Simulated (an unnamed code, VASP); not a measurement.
# Cross-check of Fe2B between VASP and the unnamed code

One calculation is typed for both programs; each brings its own data sets and cutoff. How far apart do they land?

Calculated with the unnamed code; plane waves, with VASP 6.6.1 beside it; single point at LDA, single point at PBEsol and single point at PBEsol, DFT+U.

The database entry behind the starting cell differs from later determinations by our own check (0.1 to 0.3 % short, probably kX units), so it need not match the best structure at ambient conditions.

## (1) The starting structure

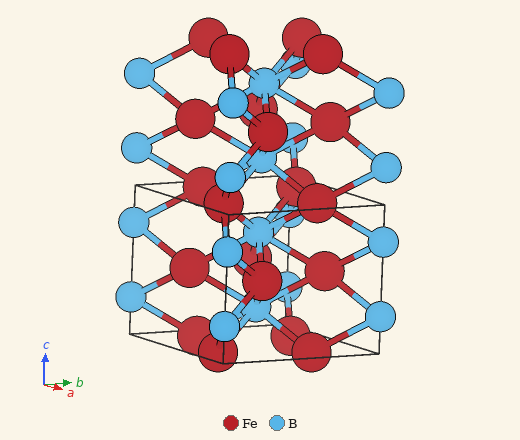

The starting structure, seen slightly off an axis (iron red, boron blue). 1×1×2 cells are drawn. This picture shows the conventional cell, with its axes. Some periodic images of atoms are drawn too.

As a file:

```cif
data_structure
_symmetry_space_group_name_H-M 'I4/mcm'
_symmetry_Int_Tables_number 140
_cell_length_a 5.0990
_cell_length_b 5.0990
_cell_length_c 4.2400
_cell_angle_alpha 90.000
_cell_angle_beta 90.000
_cell_angle_gamma 90.000
_cell_volume 110.24
loop_
_atom_site_label
_atom_site_type_symbol
_atom_site_symmetry_multiplicity
_atom_site_Wyckoff_symbol
_atom_site_fract_x
_atom_site_fract_y
_atom_site_fract_z
_atom_site_occupancy
Fe1 Fe 8 h 0.33300 0.16700 0.50000 1
B1 B 4 a 0.00000 0.00000 0.25000 1
```

## (2) the unnamed code: single point, LDA

The unnamed code runs on its default PAW (the set named soft_2) files.

With cell and atoms fixed, the geometry can't cause a difference; cores, projectors, grids and the points listed under the comparison can.

input.yaml

```yaml
crystal:
  lattice:
    - [-2.5495, 2.5495, 2.12]
    - [2.5495, -2.5495, 2.12]
    - [2.5495, 2.5495, -2.12]
  atoms:
    - { symbol: Fe, position: [0.667, 0.833, 0.5], spin: 3.0 }
    - { symbol: Fe, position: [0.833, 0.333, 0.166], spin: 3.0 }
    - { symbol: Fe, position: [0.333, 0.167, 0.5], spin: 3.0 }
    - { symbol: Fe, position: [0.167, 0.667, 0.834], spin: 3.0 }
    - { symbol: B, position: [0.25, 0.25, 0.0] }
    - { symbol: B, position: [0.75, 0.75, 0.0] }
hamiltonian:
  xc: lda
  pseudopotentials: { kind: paw }
magnetization:
  spin_polarized: true
kpoints:
  mp_grid: { grid: [10, 10, 10] }
scf:
  occupations: { method: methfessel_paxton, width: 0.15 }
  n_extra_bands: 13
output:
  forces: true
  stress: true
  eigenvalues: true
  write_density: true
  write_potential: true
  elf: true
  volumetric_format: npy
```

Command:

```sh
> dft run input.yaml --threads 4 --pin off --max-ram 9216MiB --backend cpu --events-out ev --progress --plain --runs-dir out
```

Numbers of over 12 decimals in the logs are rounded to 6 here.

Log:

```text
Warning: the band count 48 (scf.n_extra_bands) hosts the net moment |M| = 12.0000 μB (N_el = 70) but caps the reachable moment at 2·n_bands − N_el = 26.0000 μB, below the 50 bands that the automatic rule leaves for it — a moment growing past the seed, or the majority channel's smearing tail, pins there with fewer empty majority states than that count leaves; raise or omit scf.n_extra_bands unless the cap is intended
scf.n_extra_bands = 13 over 35 filled bands (N_el = 70.0): the run solves 48 bands
Engine: dft, aarch64-unknown-linux-gnu
Pseudopotentials: kind: paw
Pseudopotential: Fe, paw, valence charge 16, recommended cutoff 420 eV (normal), Fe.paw
Pseudopotential: B, paw, valence charge 3, recommended cutoff 420 eV (normal), B.paw
Functional definition: SPW92
  exchange = slater_x
  correlation = pw_c
Crystal: 6 atoms, lattice volume = 55.120 Å³
Basis set: ecut = 420 eV, 1039 PW (Γ)
Bands: 48, of which v1, the nominal top of the filled ones, is band 35 counted from 1 (34 counted from 0)
Symmetry: 16 space group operations
Space group: I4/mcm (ITA 140), of the structure as read, at distance tolerance 3.8e-5 Å
Magnetic group: BNS 140.541 (UNI 1201), of the structure as read, at distance tolerance 3.8e-5 Å
k-points: 102 of 1000
Non-local potential: Fe, projectors of the file, l = 0: 3, l = 1: 2, l = 2: 3, l = 3: 1
Non-local potential: B, projectors of the file, l = 0: 2, l = 1: 2, l = 2: 1
PAW form: soft (Blöchl's): semilocal exchange-correlation on the pseudo side does not see the compensation charge
PAW frozen core: Fe, regenerated for the run's functional, and the local potential with it (the file was generated under x = pbe(κ = 0.804, μ = 0.219515), c = pbe(β = 0.066725))
PAW frozen core: B, regenerated for the run's functional, and the local potential with it (the file was generated under x = pbe(κ = 0.804, μ = 0.219515), c = pbe(β = 0.066725))
PAW one-centre angular grid: Fe, 590 points (default); XC on 64 Gauss nodes
PAW one-centre angular grid: B, 110 points (default); XC on 64 Gauss nodes
Initial density: superposition of atomic densities (chi_scale 0.1, normalization cell)
Starting moments: Σ|m| = 12 μB on 4 of 6 sites
Initial wavefunctions: pseudopotential atomic-orbital guess
Functional: x = slater, c = lda
SCF iter   1: F=—  HF=-17984.770349 eV  |F-HF|=—  |Δ(HF+E_count)|=         —  Δρ=2.14e-1 (↑2.14e-1 ↓6.50e-2)  dr2=1.50e1  dr2_m=8.40e0  M=5.950 μB ∫|m|=6.344 μB  β_m=0.30  ethr=3.10e-3  ⟨swp⟩=5.3  Hψ=30721  notcnv=0
Mixer restart at iter 1: flushing history
preconditioner: auto → Kerker (q_TF=auto, 2.839 Å⁻¹)  [metal: Δε(μ)=0.009 eV  Ē_g=7.792 eV  σ=0.150 eV  W_gap=0.03  n_scr=16 (ndim 8)  ℏωp=30.8 eV  f_vac=0.000  D(μ)=6.45/eV (n_scr^D=78)]
spin=Collinear: Kerker preconditioning applied to the charge; magnetization (m = ρ↑ − ρ↓) channel mixes plain (no charge-response kernel on spin).
SCF iter   2: F=—  HF=-17978.768743 eV  |F-HF|=—  |Δ(HF+E_count)|=    6.00e0  Δρ=6.13e-2 (↑6.13e-2 ↓3.03e-2)  dr2=1.45e0  dr2_m=8.61e-1  M=7.559 μB ∫|m|=8.059 μB  β_m=0.36  ethr=3.10e-3  ⟨swp⟩=3.6  Hψ=20859  notcnv=0  defer=693
SCF iter   3: F=—  HF=-17979.558371 eV  |F-HF|=—  |Δ(HF+E_count)|=   7.90e-1  Δρ=2.41e-2 (↑2.10e-2 ↓2.41e-2)  dr2=5.81e-2  dr2_m=2.32e-1  M=7.558 μB ∫|m|=8.128 μB  β_m=0.58  ethr=2.07e-3  ⟨swp⟩=2.0  Hψ=12883  notcnv=0  defer=707
SCF iter   4: F=—  HF=-17981.165707 eV  |F-HF|=—  |Δ(HF+E_count)|=         —  Δρ=1.84e-2 (↑1.20e-2 ↓1.84e-2)  dr2=7.76e-2  dr2_m=1.09e-1  M=7.107 μB ∫|m|=7.748 μB  β_m=0.58  ethr=8.30e-5  ⟨swp⟩=2.7  Hψ=19283  notcnv=0  defer=717
Mixer restart at iter 4: flushing history
SCF iter   5: F=—  HF=-17981.356579 eV  |F-HF|=—  |Δ(HF+E_count)|=   1.91e-1  Δρ=1.33e-2 (↑5.85e-3 ↓1.33e-2)  dr2=7.50e-2  dr2_m=3.92e-2  M=7.010 μB ∫|m|=7.662 μB  β_m=0.78  ethr=8.30e-5  ⟨swp⟩=1.3  Hψ=10996  notcnv=0  defer=715
SCF iter   6: F=—  HF=-17981.409017 eV  |F-HF|=—  |Δ(HF+E_count)|=   5.24e-2  Δρ=1.23e-2 (↑1.23e-2 ↓2.99e-3)  dr2=6.19e-2  dr2_m=1.32e-2  M=6.715 μB ∫|m|=7.357 μB  β_m=0.59  ethr=8.30e-5  ⟨swp⟩=2.1  Hψ=18205  notcnv=0  defer=737
SCF iter   7: F=—  HF=-17981.390082 eV  |F-HF|=—  |Δ(HF+E_count)|=   1.89e-2  Δρ=2.52e-3 (↑2.52e-3 ↓1.89e-3)  dr2=4.61e-3  dr2_m=2.01e-4  M=6.765 μB ∫|m|=7.413 μB  β_m=0.79  ethr=8.30e-5  ⟨swp⟩=2.3  Hψ=16619  notcnv=0  defer=714
SCF iter   8: F=—  HF=-17981.409555 eV  |F-HF|=—  |Δ(HF+E_count)|=   1.95e-2  Δρ=1.42e-3 (↑1.42e-3 ↓6.04e-4)  dr2=1.51e-3  dr2_m=9.32e-5  M=6.822 μB ∫|m|=7.465 μB  β_m=0.89  ethr=6.58e-6  ⟨swp⟩=2.4  Hψ=16165  notcnv=0  defer=713
SCF iter   9: F=—  HF=-17981.409422 eV  |F-HF|=—  |Δ(HF+E_count)|=   1.33e-4  Δρ=1.06e-4 (↑9.60e-5 ↓1.06e-4)  dr2=5.58e-6  dr2_m=4.20e-6  M=6.832 μB ∫|m|=7.477 μB  β_m=0.94  ethr=2.16e-6  ⟨swp⟩=2.1  Hψ=12737  notcnv=0  defer=712
SCF iter  10: F=—  HF=-17981.409420 eV  |F-HF|=—  |Δ(HF+E_count)|=   2.03e-6  Δρ=5.73e-5 (↑5.22e-5 ↓5.73e-5)  dr2=6.24e-6  dr2_m=3.53e-8  M=6.831 μB ∫|m|=7.476 μB  β_m=0.97  ethr=7.98e-9  ⟨swp⟩=2.0  Hψ=15718  notcnv=0  defer=713
SCF iter  11: F=—  HF=-17981.380306 eV  |F-HF|=—  |Δ(HF+E_count)|=         —  Δρ=8.95e-4 (↑8.95e-4 ↓6.98e-4)  dr2=6.25e-5  dr2_m=2.87e-4  M=6.856 μB ∫|m|=7.503 μB  β_m=0.97  ethr=7.98e-9  ⟨swp⟩=2.0  Hψ=13410  notcnv=0  defer=712
Mixer restart at iter 11: flushing history
iteration 11: the input's own smearing fills from here on; a Gaussian of 0.15 eV has filled iterations ahead of it
SCF iter  12: F=—  HF=-17981.380352 eV  |F-HF|=—  |Δ(HF+E_count)|=   4.63e-5  S|Δr|=    0.00e0  Δρ=5.23e-4 (↑2.71e-4 ↓5.23e-4)  dr2=2.74e-5  dr2_m=7.70e-5  M=6.867 μB ∫|m|=7.516 μB  β_m=0.99  ethr=7.98e-9  ⟨swp⟩=2.5  Hψ=17107  notcnv=0  defer=712
SCF iter  13: F=—  HF=-17981.380417 eV  |F-HF|=—  |Δ(HF+E_count)|=   6.50e-5  S|Δr|=    0.00e0  Δρ=6.66e-4 (↑6.66e-4 ↓1.30e-4)  dr2=2.08e-4  dr2_m=4.43e-5  M=6.877 μB ∫|m|=7.528 μB  β_m=0.90  ethr=7.98e-9  ⟨swp⟩=3.0  Hψ=19165  notcnv=0  defer=712
SCF iter  14: F=—  HF=-17981.380385 eV  |F-HF|=—  |Δ(HF+E_count)|=   3.25e-5  S|Δr|=    0.00e0  Δρ=1.89e-4 (↑8.34e-5 ↓1.89e-4)  dr2=2.63e-5  dr2_m=1.66e-6  M=6.883 μB ∫|m|=7.535 μB  β_m=0.79  ethr=7.98e-9  ⟨swp⟩=3.0  Hψ=19121  notcnv=0  defer=712
SCF iter  15: F=—  HF=-17981.380379 eV  |F-HF|=—  |Δ(HF+E_count)|=   5.72e-6  S|Δr|=    0.00e0  Δρ=2.58e-5 (↑1.23e-5 ↓2.58e-5)  dr2=3.86e-7  dr2_m=1.07e-7  M=6.885 μB ∫|m|=7.538 μB  β_m=0.89  ethr=7.98e-9  ⟨swp⟩=2.0  Hψ=15474  notcnv=0  defer=712
SCF iter  16: F=-17981.380379 eV  HF=-17981.380379 eV  |F-HF|=2.22e-8  |Δ(HF+E_count)|=   2.78e-8  S|Δr|=    0.00e0  Δρ=7.23e-6 (↑7.23e-6 ↓3.97e-6)  dr2=2.50e-8  dr2_m=6.32e-9  M=6.886 μB ∫|m|=7.538 μB  ethr=1.43e-10  ⟨swp⟩=11.5  Hψ=66173  notcnv=0
SCF 1 converged in 16 iterations: F = -17981.380379 eV  dr2 = 2.50e-8
  greatest PAW one-centre occupation: 1.002 electrons in one spin orbital (limit 2), on the Fe atom at site 2 (counted from 0), in its partial waves of l = 1
this state was not tested for a lower state beside it, because cold or Methfessel-Paxton smearing, or corrected tetrahedra, fill the levels in a way that the test cannot read (fill_not_monotonic; see scf.lower_state_search)
SCF converged after 16 iterations
Magnetization: 6.8857 μB (38.4429 up, 31.5571 down)
Absolute magnetization: 7.5385 μB (∫|ρ↑−ρ↓|, with the PAW one-centre terms)
Spin contamination: 0.0995 ħ² per cell (⟨S²⟩ above its minimum at these occupations)
Per-site moments (μB) at R_I (Å): [(1.742986, 0.897299), (1.742986, 0.897299), (1.742986, 0.897299), (1.742986, 0.897299), (-0.098041, 0.874500), (-0.098041, 0.874500)]
Free energy (F): -17981.380379 eV
Harris-Foulkes:  -17981.380379 eV  (|F-HF|=2.22e-8)
Internal energy: -17981.381116 eV  (E = F + TS)
E sigma→0 (E₀):  -17981.380563 eV
Entropy (-TS):   0.000737 eV (0.123 meV/atom)
Fermi energy:    17.930556 eV
--- Per-component energies (eV) ---
  E_band       = -823.970728
  E_kinetic    = 1505.644672
  E_local      = -8807.926296  (includes V_loc(G=0)·N_el)
  E_nonlocal   = 903.438815
  E_hartree    = 3725.667898
  E_xc         = -536.211816
  E_vxc        = -687.432288  (∫ρ·V_xc dr)
  E_paw        = -5360.691636  (= ΣΔE_a)
  E_vpaw       = -1189.016913  (= ΣTr[D̂ρ^β])
  E_aug_tail   = 0.003687  (compensation charges beyond the density's cutoff)
  E_ewald      = -9413.004252
  E_core_change = 1.697811  (= ΣΔE_core)
  E_smearing   = 0.000737  (= −TS)
  E_closure    = 0.000000  (closes the sum)
  Σ components = -17981.380379   (vs F -17981.380379, Δ=0.00e0)
--- Forces (eV/Å), atoms counted from 1 ---
  atom   1  Fe     0.00627896    -0.00627896     0.00000000
  atom   2  Fe     0.00627896     0.00627896     0.00000000
  atom   3  Fe    -0.00627896     0.00627896     0.00000000
  atom   4  Fe    -0.00627896    -0.00627896     0.00000000
  atom   5  B      0.00000000    -0.00000000     0.00000000
  atom   6  B      0.00000000     0.00000000     0.00000000
  max |Σ_I F_I| component: 4.16e-17 eV/Å
--- Stress (GPa, compression-positive) ---
      -24.756871       0.000000       0.000000
        0.000000     -24.756871       0.000000
        0.000000      -0.000000     -21.939812
  P = ⅓ Tr σ = -23.8179 GPa (-238.179 kbar)
--- Band table (eV; the first three rows and the last of 204) ---
  k-point 0 ↑: bands = [... 31 lower, 16.2750, 16.2750, 16.5304, 17.0778, 17.0778, 17.5166, 18.4978, 19.5175, ... 9 higher]
  k-point 1 ↑: bands = [... 31 lower, 16.1461, 16.2328, 16.6436, 17.0714, 17.1358, 17.5227, 18.4340, 19.1118, ... 9 higher]
  k-point 2 ↑: bands = [... 31 lower, 16.0850, 16.1164, 16.7916, 17.0513, 17.2562, 17.5370, 18.3524, 18.4224, ... 9 higher]
  k-point 101 ↓: bands = [... 31 lower, 17.7275, 18.0249, 18.0249, 18.6029, 19.1440, 19.1440, 19.2469, 19.5301, ... 9 higher]
```

Elapsed: 20 s, on 4 threads of Arm Neoverse V1, shared host; peak memory 0.75 GiB.

The run ends at a pressure of -23.82 GPa, with forces up to 0.0089 eV/Å.

[end of part 1 of 3]

[Lines on the potential files, build, host, timing and source positions are cut from VASP's logs without a mark.]

[Logs are printed without paths, hosts, clocks, repeated set-up lines and the standing remarks that a program may print on its own settings, such as how far it seeks lower states.]

[Hosts, paths, dates, database ids (printed as entryN), source tags and the programs' standing remarks are cut or masked in the printed files.]
